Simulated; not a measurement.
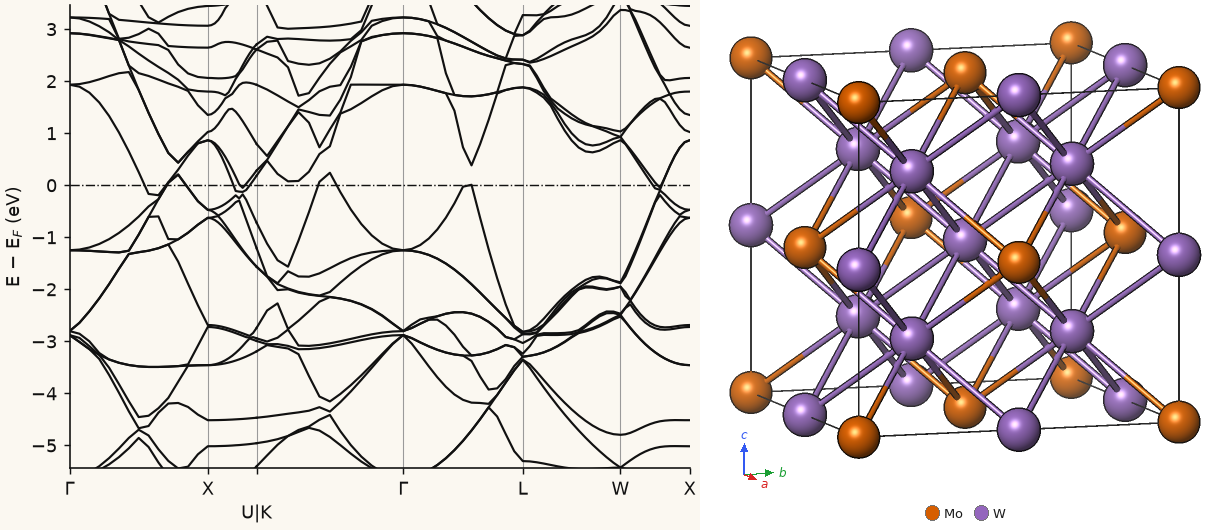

Write a caption that states what the plot shows.

Band structure of MoW3, space group Fm-3m, 4 atoms in the cell, beside the structure. Method: DFT PBE, scalar-relativistic, plane waves, PAW, no spin polarisation, 12×12×12 k mesh, Gaussian smearing of 0.1 eV. Energies are counted from the Fermi level.

A metal: bands cross the Fermi level along this path. At Γ the nearest levels lie 1.25 eV below and 1.93 eV above the Fermi level.

The structure is an invented one, so it need not be a known or stable phase. Spin-orbit coupling is left out, which matters for W.

The PBE single point behind this (4 atoms in its input) took 61 s of wall time on one thread of Arm Neoverse V1, with a peak memory of 0.45 GiB. The host was shared with other jobs. The program was a development build.
